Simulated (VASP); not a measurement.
# Lattice of SnAs across functionals and dispersion corrections, part 2 of 3

Which functional gives the lattice of SnAs as experiment finds it, and is a dearer one worth its cost? LASPH is on for some levels and off for others; the table marks which. The start is a computed cell from the Materials Project.

VASP 6.6.1, plane waves and PAW; the level of theory is named at each step.

Still holding for the runs below: This run has no spin polarisation. Its electron count is odd, so without a moment it is a metal by construction. The k-mesh is coarse for a metal.

So far. Step 2 (Relaxation with LDA, k-mesh 8×8×8): It ends with forces that vanish by symmetry and a pressure of 0.01 GPa. The conventional cell has a = 5.680 Å.

## Step 3: Relaxation with PBEsol, k-mesh 8×8×8

This step: PBEsol; plane waves and PAW (Sn_d, As) (VASP 6.6.1).

PBEsol restores the gradient expansion of exchange and is tuned for the cells of solids.

Contents of INCAR:

```
SYSTEM = SnAs
PREC = Accurate
ENCUT = 520
EDIFF = 1E-06
NELM = 100
ISMEAR = -1
SIGMA = 0.05
LREAL = .FALSE.
ALGO = Normal
GGA = PS
NBANDS = 15
LORBIT = 11
LWAVE = .FALSE.
LCHARG = .FALSE.
KPAR = 2
IBRION = 2
NSW = 60
ISIF = 3
EDIFFG = -0.01
```

Contents of POSCAR:

```
SnAs
1.0
    0.0000000000      2.8768709376      2.8768709376
    2.8768709376      0.0000000000      2.8768709376
    2.8768709376      2.8768709376      0.0000000000
Sn As
1 1
Direct
    0.5000000000      0.5000000000      0.5000000000
    0.0000000000      0.0000000000      0.0000000000
```

Contents of KPOINTS:

```
Automatic mesh
0
Gamma
8 8 8
0 0 0
```

Potentials, in the order of the species: Sn_d and As (PBE family, release 64).

On the command line:

```bash
$ mpirun -np 2 vasp_std
```

The program printed:

```text
[banner, memory and clock lines left out]
running    2 mpi-ranks, on    1 nodes
 distrk:  each k-point on    1 cores,    2 groups
 distr:  one band on    1 cores,    1 groups

 POSCAR found type information on POSCAR SnAs
 POSCAR found :  2 types and       2 ions
 [... a notice as in an earlier step ...]

 LDA part: xc-table for (Slater+PW92), standard interpolation
 POSCAR, INCAR and KPOINTS ok, starting setup
 FFT: planning ... GRIDC
 FFT: planning ... GRID_SOFT
 FFT: planning ... GRID
 WAVECAR not read
 entering main loop
       N       E                     dE             d eps       ncg     rms          rms(c)
DAV:   1     0.109772879831E+03    0.10977E+03   -0.97598E+03   884   0.161E+03
DAV:   2    -0.121192575893E+01   -0.11098E+03   -0.10815E+03   961   0.362E+02
DAV:   3    -0.944562181069E+01   -0.82337E+01   -0.81653E+01  1108   0.839E+01
DAV:   4    -0.961768678362E+01   -0.17206E+00   -0.17203E+00  1010   0.133E+01
DAV:   5    -0.962274022227E+01   -0.50534E-02   -0.50534E-02  1139   0.229E+00    0.266E+00
DAV:   6    -0.951657810249E+01    0.10616E+00   -0.20364E-01  1301   0.483E+00    0.156E+00
DAV:   7    -0.950831034594E+01    0.82678E-02   -0.46945E-02  1168   0.176E+00    0.523E-01
DAV:   8    -0.950740005357E+01    0.91029E-03   -0.43370E-03  1101   0.737E-01    0.678E-02
DAV:   9    -0.950738230549E+01    0.17748E-04   -0.45835E-04  1230   0.251E-01    0.571E-02
DAV:  10    -0.950738095601E+01    0.13495E-05   -0.36777E-05  1059   0.457E-02    0.323E-02
DAV:  11    -0.950737786587E+01    0.30901E-05   -0.13684E-05  1323   0.396E-02    0.426E-03
DAV:  12    -0.950737763308E+01    0.23279E-06   -0.13145E-06   803   0.107E-02
   1 F= -.95073776E+01 E0= -.95024231E+01  d E =-.950738E+01
 curvature:   0.00 expect dE= 0.000E+00 dE for cont linesearch  0.000E+00
 trial: gam= 0.00000 g(F)=  0.111E-58 g(S)=  0.106E-01 ort = 0.000E+00 (trialstep = 0.100E+01)
 search vector abs. value=  0.106E-01
 bond charge predicted
       N       E                     dE             d eps       ncg     rms          rms(c)
DAV:   1    -0.963083709537E+01   -0.12346E+00   -0.24956E+00  1066   0.260E+01    0.191E+00
DAV:   2    -0.953419953573E+01    0.96638E-01   -0.15822E-01  1087   0.745E+00    0.853E-01
DAV:   3    -0.951072941652E+01    0.23470E-01   -0.62951E-02  1095   0.429E+00    0.125E-01
DAV:   4    -0.951019663204E+01    0.53278E-03   -0.24556E-03   912   0.536E-01    0.634E-02
DAV:   5    -0.950994260762E+01    0.25402E-03   -0.19459E-04  1253   0.139E-01    0.126E-02
DAV:   6    -0.950993574815E+01    0.68595E-05   -0.15770E-05  1094   0.577E-02    0.638E-03
DAV:   7    -0.950993566780E+01    0.80349E-07   -0.14979E-06   708   0.121E-02
   2 F= -.95099357E+01 E0= -.95049585E+01  d E =-.255803E-02
 trial-energy change:   -0.002558  1 .order   -0.002679   -0.010561    0.005202
 step:   0.6596(harm=  0.6700)  dis= 0.00000  next Energy=    -9.510826 (dE=-0.345E-02)
 bond charge predicted
       N       E                     dE             d eps       ncg     rms          rms(c)
DAV:   1    -0.952477113081E+01   -0.14835E-01   -0.29963E-01  1073   0.943E+00    0.643E-01
DAV:   2    -0.951375656481E+01    0.11015E-01   -0.17677E-02  1080   0.243E+00    0.291E-01
DAV:   3    -0.951096484142E+01    0.27917E-02   -0.78185E-03  1125   0.149E+00    0.406E-02
DAV:   4    -0.951089667485E+01    0.68167E-04   -0.30289E-04   961   0.198E-01    0.206E-02
DAV:   5    -0.951086060940E+01    0.36065E-04   -0.21767E-05  1361   0.449E-02    0.539E-03
DAV:   6    -0.951085821975E+01    0.23896E-05   -0.40686E-06   947   0.337E-02    0.208E-03
DAV:   7    -0.951085801172E+01    0.20803E-06   -0.21659E-07   491   0.543E-03
   3 F= -.95108580E+01 E0= -.95058680E+01  d E =-.348038E-02
 curvature:  -0.33 expect dE=-0.297E-07 dE for cont linesearch -0.297E-07
 trial: gam= 0.00000 g(F)=  0.106E-58 g(S)=  0.886E-07 ort =-0.306E-04 (trialstep = 0.932E+00)
 search vector abs. value=  0.887E-07
 reached required accuracy - stopping structural energy minimisation
```

Wall time 21 s (2 MPI ranks of Intel Xeon Platinum 8259CL at 2.50GHz (Skylake/Cascade Lake), shared host); peak memory 0.34 GiB.

Parts of OUTCAR (step 3):

```text
The static configuration has the point symmetry O_h .

 Found     29 irreducible k-points:

   NELECT =      19.0000    total number of electrons

 E-fermi :   6.8357

 k-point     1 :       0.0000    0.0000    0.0000
  band No.  band energies     occupation
    ...
      6      -6.2592      2.00000
      7       4.2866      2.00000
      8       5.8607      2.00000
      9       5.8607      2.00000
     10       5.8607      2.00000
     11      12.4207      0.00000
     12      12.4207      0.00000
     13      12.4207      0.00000
     14      12.9430      0.00000
     15      12.9430      0.00000

 k-point     2 :       0.1250    0.0000    0.0000
  band No.  band energies     occupation
    ...
      6      -6.0715      2.00000
      7       2.9630      2.00000
      8       5.8821      2.00000
      9       5.8821      2.00000
     10       6.8098      1.25379
     11      11.3980      0.00000
     12      11.3980      0.00000
     13      11.4510      0.00000
     14      12.9479      0.00000
     15      13.3840      0.00000

  Total        0.0011067      0.0011067      0.0011067      0.0000000      0.0000000      0.0000000
  in kB        0.0379215      0.0379215      0.0379215      0.0000000      0.0000000      0.0000000
  external PRESSURE =       0.0379215 kB  Pullay stress =       0.0000000 kB

  energy-cutoff  :      520.00
  volume of cell :       46.76
      direct lattice vectors                 reciprocal lattice vectors
    -0.000000000  2.859384633  2.859384633    -0.174862799  0.174862799  0.174862799
     2.859384633 -0.000000000  2.859384633     0.174862799 -0.174862799  0.174862799
     2.859384633  2.859384633  0.000000000     0.174862799  0.174862799 -0.174862799

 POSITION                                       TOTAL-FORCE (eV/Angst)
 -----------------------------------------------------------------------------------
      2.85938      2.85938      2.85938         0.000000     -0.000000     -0.000000
      0.00000      0.00000      0.00000        -0.000000      0.000000      0.000000
 -----------------------------------------------------------------------------------
    total drift:                                0.000000      0.000000      0.000000

  FREE ENERGIE OF THE ION-ELECTRON SYSTEM (eV)
  ---------------------------------------------------
  free  energy   TOTEN  =        -9.5108580117 eV

  energy  without entropy=       -9.5008778906  energy(sigma->0) =       -9.50586795

 total charge
# of ion       s       p       d       tot
------------------------------------------
    1        1.224   0.946  10.017  12.187
    2        1.265   1.445   0.034   2.744
--------------------------------------------------
tot          2.489   2.391  10.050  14.930

[... 8 parts as in an earlier step ...]

[... 5 further parts left out ...]
```

CONTCAR:

```
SnAs
   1.00000000000000
    -0.0000000000000000    2.8593846327579682    2.8593846327579682
     2.8593846327579682   -0.0000000000000000    2.8593846327579682
     2.8593846327579682    2.8593846327579682    0.0000000000000000
  Sn              As
     1     1
Direct
     0.5000000000000000    0.5000000000000000    0.5000000000000000
     0.0000000000000000    0.0000000000000000    0.0000000000000000
```

The PAW data sets were made with PBE, which is usual practice but a small mismatch for other functionals.

Relaxation path:

```csv
step,energy less that of the first step (eV),largest force (eV/Å),pressure (GPa),volume (Å³)
1,0.0000,0.0000,-1.29,47.62
2,-0.0026,0.0000,0.65,46.32
3,-0.0035,0.0000,0.00,46.76
```

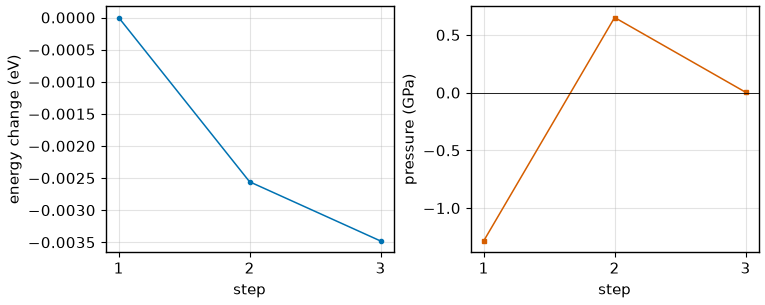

Energy and pressure along the relaxation.

```csv
"conventional cell, symmetrised",before,after,change
a (Å),5.754,5.719,-0.6 %
b (Å),5.754,5.719,-0.6 %
c (Å),5.754,5.719,-0.6 %
volume (Å³/atom),23.81,23.38,-1.8 %
```

Final coordinates:

```
Sn As
1.0
     0.00000    2.85938    2.85938
     2.85938    0.00000    2.85938
     2.85938    2.85938    0.00000
Sn As
1 1
Cartesian
  2.8594 2.8594 2.8594
  0.0000 0.0000 0.0000
```

This step gave:

```
free energy (TOTEN)             : -9.511 eV
energy at zero smearing         : -9.506 eV
Fermi energy                    : 6.836 eV
pressure                        : 0.003792 GPa
SCF cycles over all ionic steps : 26
```

It ends at 23.38 Å³/atom, -1.8 % from the start, with 0.00 GPa left. The conventional cell has a = 5.719 Å.

## Step 4: Relaxation with r2SCAN, k-mesh 8×8×8

This step: r2SCAN; plane waves and PAW (Sn_d, As) (VASP 6.6.1).

r2SCAN adds the kinetic-energy density, costs more than a GGA and is run with LASPH.

INCAR, as its differences from that of step 3:

```diff
@@ -9,3 +9,4 @@
 ALGO = Normal
-GGA = PS
+METAGGA = R2SCAN
+LASPH = .TRUE.
 NBANDS = 15
```

POSCAR is that of step 3.

KPOINTS is that of step 3.

On the command line:

```bash
$ mpirun -np 2 vasp_std
```

The program printed:

```text
[banner, memory and clock lines left out]
running    2 mpi-ranks, on    1 nodes
[...]
[... a notice as in an earlier step ...]

 LDA part: xc-table for (None), standard interpolation
 POSCAR, INCAR and KPOINTS ok, starting setup
[...]
entering main loop
       N       E                     dE             d eps       ncg     rms          rms(c)
DAV:   1     0.805768304999E+02    0.80577E+02   -0.10068E+04   884   0.166E+03
DAV:   2    -0.335822454932E+02   -0.11416E+03   -0.11124E+03   961   0.373E+02
DAV:   3    -0.422712511525E+02   -0.86890E+01   -0.86180E+01  1108   0.876E+01
DAV:   4    -0.424594982538E+02   -0.18825E+00   -0.18821E+00  1010   0.141E+01
[...]
DAV:  10    -0.395262160004E+02   -0.79838E-05   -0.99284E-05  1143   0.135E-01    0.292E-02
DAV:  11    -0.395262222016E+02   -0.62012E-05   -0.14106E-05  1108   0.464E-02    0.541E-03
DAV:  12    -0.395262229311E+02   -0.72952E-06   -0.32145E-06   996   0.290E-02
   1 F= -.39526223E+02 E0= -.39522246E+02  d E =-.395262E+02
[...]
reached required accuracy - stopping structural energy minimisation
```

Elapsed: 38 s, on 2 MPI ranks; peak memory 0.33 GiB.

From OUTCAR (step 4):

```text
  Total        0.0104582      0.0104582      0.0104582      0.0000000     -0.0000000      0.0000000
  in kB        0.3518660      0.3518660      0.3518660      0.0000000     -0.0000000      0.0000000
  external PRESSURE =       0.3518660 kB  Pullay stress =       0.0000000 kB

 POSITION                                       TOTAL-FORCE (eV/Angst)
 -----------------------------------------------------------------------------------
      2.87687      2.87687      2.87687         0.000000     -0.000000      0.000000
      0.00000      0.00000      0.00000        -0.000000      0.000000     -0.000000
 -----------------------------------------------------------------------------------
    total drift:                                0.000000      0.000000      0.000000

  FREE ENERGIE OF THE ION-ELECTRON SYSTEM (eV)
  ---------------------------------------------------
  free  energy   TOTEN  =       -39.5262229311 eV

  energy  without entropy=      -39.5182685597  energy(sigma->0) =      -39.52224575

[... 2 parts as in an earlier step ...]

[... 2 further parts left out ...]
[key lines of the parts left out:]
E-fermi :   6.7454
```

Little changed from the start: no atom moved by 0.005 Å and no cell edge by 0.1 %.

It ends at 23.81 Å³/atom, under 0.05 % from the start, with 0.04 GPa left. The conventional cell has a = 5.754 Å.

## Step 5: Relaxation with r2SCAN + rVV10, k-mesh 8×8×8

This step: r2SCAN with rVV10; plane waves and PAW (Sn_d, As) (VASP 6.6.1).

LUSE_VDW switches on a nonlocal correlation term for dispersion.

INCAR, as its differences from that of step 4:

```diff
@@ -10,2 +10,6 @@
 METAGGA = R2SCAN
+LUSE_VDW = .TRUE.
+IVDW_NL = 2
+BPARAM = 11.95
+CPARAM = 0.0093
 LASPH = .TRUE.
```

POSCAR is that of step 4.

KPOINTS is that of step 4.

On the command line:

```bash
$ mpirun -np 2 vasp_std
```

The program printed:

```text
[banner, memory and clock lines left out]
running    2 mpi-ranks, on    1 nodes
[...]
|                                                                             |
|               ----> ADVICE to this user running VASP <----                  |
|                                                                             |
|     You have switched on vdW-DFT.                                           |
|     This routine was written and supplied by Jiri Klimes. We recommend      |
|     that you carefully read and cite the following publications:            |
|       J. Klimes, D.R. Bowler, A. Michelides                                 |
|          J. Phys.: Cond Matt. 22 022201 (2010)                              |
|       J. Klimes, D.R. Bowler, A. Michelides                                 |
|          Phys. Rev. B. 83, 195131 (2011)                                    |
|     and references therein.                                                 |
|                                                                             |

[...]
DAV:   4    -0.390835885890E+02    0.34754E-04   -0.11349E-04   996   0.121E-01    0.100E-02
Total rVV10 correction in eV:      0.4408842    21.5668736
Total rVV10 correction in eV:      0.4408842    21.5668736
DAV:   5    -0.390835852669E+02    0.33222E-05   -0.42706E-06  1175   0.207E-02    0.822E-03
Total rVV10 correction in eV:      0.4409144    21.5668736
Total rVV10 correction in eV:      0.4409144    21.5668736
DAV:   6    -0.390835819923E+02    0.32746E-05   -0.31498E-06   979   0.194E-02    0.182E-03
Total rVV10 correction in eV:      0.4409259    21.5668736
Total rVV10 correction in eV:      0.4409259    21.5668736
DAV:   7    -0.390835806394E+02    0.13528E-05   -0.13100E-06   554   0.153E-02    0.119E-03
Total rVV10 correction in eV:      0.4409300    21.5668736
Total rVV10 correction in eV:      0.4409300    21.5668736
DAV:   8    -0.390835809474E+02   -0.30799E-06   -0.20781E-07   477   0.390E-03
Total rVV10 correction in eV:      0.4409278    21.5668736
Total rVV10 correction in eV:      0.4409278    21.5668736
Total rVV10 correction in eV:      0.4409291    21.5668736
Total rVV10 correction in eV:      0.4409291    21.5668736
   3 F= -.39083581E+02 E0= -.39079458E+02  d E =-.120189E-02
[...]
reached required accuracy - stopping structural energy minimisation
```

The job ended after 3.5 min (2 MPI ranks; peak memory 0.56 GiB; 7 min of CPU time).

From OUTCAR (step 5):

```text
  Total        0.0061669      0.0061669      0.0061669      0.0000000      0.0000000      0.0000000
  in kB        0.2097210      0.2097210      0.2097210      0.0000000      0.0000000      0.0000000
  external PRESSURE =       0.2097210 kB  Pullay stress =       0.0000000 kB

 POSITION                                       TOTAL-FORCE (eV/Angst)
 -----------------------------------------------------------------------------------
      2.86661      2.86661      2.86661         0.000000     -0.000000     -0.000000
      0.00000      0.00000      0.00000         0.000000      0.000000      0.000000
 -----------------------------------------------------------------------------------
    total drift:                                0.000000      0.000000      0.000000

  FREE ENERGIE OF THE ION-ELECTRON SYSTEM (eV)
  ---------------------------------------------------
  free  energy   TOTEN  =       -39.0835809474 eV

  energy  without entropy=      -39.0753344556  energy(sigma->0) =      -39.07945770

[... 2 parts as in an earlier step ...]

[... 2 further parts left out ...]
[key lines of the parts left out:]
E-fermi :   6.8655
```

The steps of the relaxation:

```
step  energy less that of the first step (eV)  largest force (eV/Å)  pressure (GPa)  volume (Å³)
   1                                   0.0000                0.0000           -0.74        47.62
   2                                  -0.0009                0.0000            0.39        46.86
   3                                  -0.0012                0.0000            0.02        47.11
```

```
conventional cell, symmetrised  before  after  change
                         a (Å)   5.754  5.733  -0.4 %
                         b (Å)   5.754  5.733  -0.4 %
                         c (Å)   5.754  5.733  -0.4 %
              volume (Å³/atom)   23.81  23.56  -1.1 %
```

Final coordinates:

```xyz
2
Lattice="0.0000 2.8666 2.8666 2.8666 0.0000 2.8666 2.8666 2.8666 0.0000" Properties=species:S:1:pos:R:3 pbc="T T T"
Sn    2.8666    2.8666    2.8666
As    0.0000    0.0000    0.0000
```

It ends at 23.56 Å³/atom, -1.1 % from the start, with 0.02 GPa left. The conventional cell has a = 5.733 Å. Against plain r2SCAN, the dispersion term moves a by -0.4 %.

## Step 6: Relaxation with optB86b-vdW, k-mesh 8×8×8

This step: optB86b-vdW; plane waves and PAW (Sn_d, As) (VASP 6.6.1).

optB86b-vdW pairs nonlocal correlation with a less repulsive exchange of B86b form.

INCAR, as its differences from that of step 5:

```diff
@@ -9,7 +9,7 @@
 ALGO = Normal
-METAGGA = R2SCAN
+GGA = MK
+AGGAC = 0
 LUSE_VDW = .TRUE.
-IVDW_NL = 2
-BPARAM = 11.95
-CPARAM = 0.0093
+PARAM1 = 0.1234
+PARAM2 = 1
 LASPH = .TRUE.
```

POSCAR is that of step 5.

KPOINTS is that of step 5.

On the command line:

```bash
$ mpirun -np 2 vasp_std
```

The program printed:

```text
[banner, memory and clock lines left out]
running    2 mpi-ranks, on    1 nodes
[...]
[... a notice as in an earlier step ...]

 [... a notice as in an earlier step ...]

 LDA part: xc-table for (Slater+PW92), standard interpolation
 POSCAR, INCAR and KPOINTS ok, starting setup
[...]
entering main loop
       N       E                     dE             d eps       ncg     rms          rms(c)
DAV:   1     0.115698420468E+03    0.11570E+03   -0.97772E+03   884   0.161E+03
DAV:   2     0.435970397785E+01   -0.11134E+03   -0.10851E+03   961   0.364E+02
DAV:   3    -0.399107479143E+01   -0.83508E+01   -0.82796E+01  1108   0.846E+01
DAV:   4    -0.416727430777E+01   -0.17620E+00   -0.17616E+00  1017   0.135E+01
[...]
DAV:  10    -0.406980780580E+01   -0.24046E-05   -0.49231E-05  1010   0.504E-02    0.365E-02
DAV:  11    -0.406980804313E+01   -0.23733E-06   -0.16160E-05  1105   0.350E-02    0.942E-03
DAV:  12    -0.406980776059E+01    0.28254E-06   -0.36108E-06  1059   0.196E-02
[...]
DAV:   5    -0.407113024616E+01    0.12262E-03   -0.83103E-05  1347   0.855E-02    0.113E-02
DAV:   6    -0.407112270412E+01    0.75420E-05   -0.18117E-05  1122   0.711E-02    0.401E-03
DAV:   7    -0.407112239174E+01    0.31238E-06   -0.10056E-06   554   0.112E-02
   2 F= -.40711224E+01 E0= -.40664934E+01  d E =-.131463E-02
 trial-energy change:   -0.001315  1 .order   -0.001318   -0.004463    0.001827
 step:   0.7096(harm=  0.7096)  dis= 0.00000  next Energy=    -4.071391 (dE=-0.158E-02)
[...]
N       E                     dE             d eps       ncg     rms          rms(c)
DAV:   1    -0.407559526503E+01   -0.44726E-02   -0.89260E-02  1073   0.496E+00    0.353E-01
DAV:   2    -0.407225564071E+01    0.33396E-02   -0.54442E-03  1080   0.133E+00    0.159E-01
DAV:   3    -0.407143194213E+01    0.82370E-03   -0.23251E-03  1111   0.798E-01    0.225E-02
DAV:   4    -0.407141635505E+01    0.15587E-04   -0.86943E-05   968   0.105E-01    0.117E-02
DAV:   5    -0.407140921380E+01    0.71413E-05   -0.71013E-06  1326   0.254E-02    0.278E-03
DAV:   6    -0.407140929903E+01   -0.85230E-07   -0.91252E-07   554   0.157E-02
   3 F= -.40714093E+01 E0= -.40667713E+01  d E =-.160154E-02
[...]
reached required accuracy - stopping structural energy minimisation
```

Elapsed: 1.9 min, on 2 MPI ranks; peak memory 0.72 GiB.

From OUTCAR (step 6):

```text
  Total       -0.0053424     -0.0053424     -0.0053424     -0.0000000      0.0000000      0.0000000
  in kB       -0.1774710     -0.1774710     -0.1774710     -0.0000000      0.0000000      0.0000000
  external PRESSURE =      -0.1774710 kB  Pullay stress =       0.0000000 kB

 POSITION                                       TOTAL-FORCE (eV/Angst)
 -----------------------------------------------------------------------------------
      2.88910      2.88910      2.88910        -0.000000      0.000000      0.000000
      0.00000      0.00000      0.00000         0.000000     -0.000000     -0.000000
 -----------------------------------------------------------------------------------
    total drift:                                0.000000      0.000000      0.000000

  FREE ENERGIE OF THE ION-ELECTRON SYSTEM (eV)
  ---------------------------------------------------
  free  energy   TOTEN  =        -4.0714092990 eV

  energy  without entropy=       -4.0621332909  energy(sigma->0) =       -4.06677129

[... 2 parts as in an earlier step ...]

[... 2 further parts left out ...]
[key lines of the parts left out:]
E-fermi :   6.5163
```

It ends at 24.11 Å³/atom, +1.3 % from the start, with -0.02 GPa left. The conventional cell has a = 5.778 Å.

[end of part 2 of 3]

[Lines on the potential files, build, host, timing and source positions are cut from VASP's logs without a mark.]

[Logs are printed without paths, hosts, clocks, repeated set-up lines and the standing remarks that a program may print on its own settings, such as how far it seeks lower states.]

[Hosts, paths, dates, database ids (printed as entryN), source tags and the programs' standing remarks are cut or masked in the printed files.]

[A measured line is paired with the nearest computed mode of its activity, which favours agreement.]

[In band tables of VASP the shares of atoms and orbitals are scaled to a sum of 1 inside the atoms' spheres.]
